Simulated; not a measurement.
# NaLaS₂: crystal structure

NaLaS₂ in the tetragonal space group P4/mmm, with a = 4.104 Å and c = 5.564 Å. The picture shows the structure after relaxing cell and atoms with LDA.

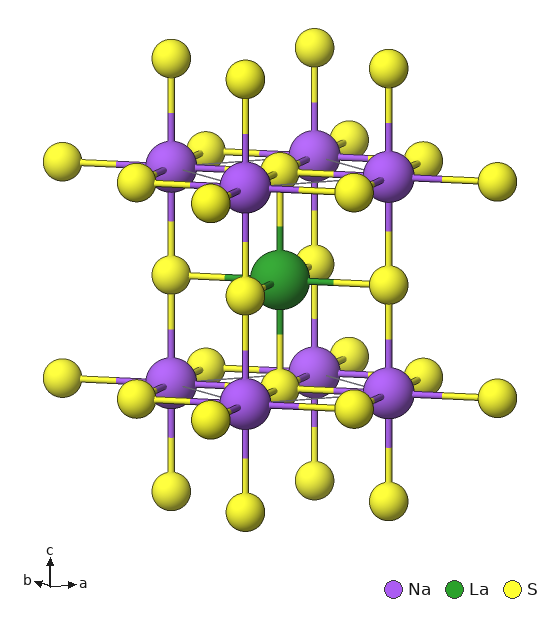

Atoms beyond the cell are drawn where they complete the neighbours of those inside.

**By how many S atoms is Na surrounded, and in which shape?** Six S, at the corners of an octahedron, two at 2.78 Å and four at 2.90 Å.

**By how many S atoms is La surrounded, and in which shape?** Six S, at the corners of an octahedron, two at 2.78 Å and four at 2.90 Å.

Whether NaLaS₂ takes this structure at room conditions isn't tested here.

Measured cost: 13 s on 2 threads of Arm Neoverse V2, shared host (cell relaxation, LDA, NaLaS2, 4 atoms, k-mesh 10×10×6, cutoff 420 eV).
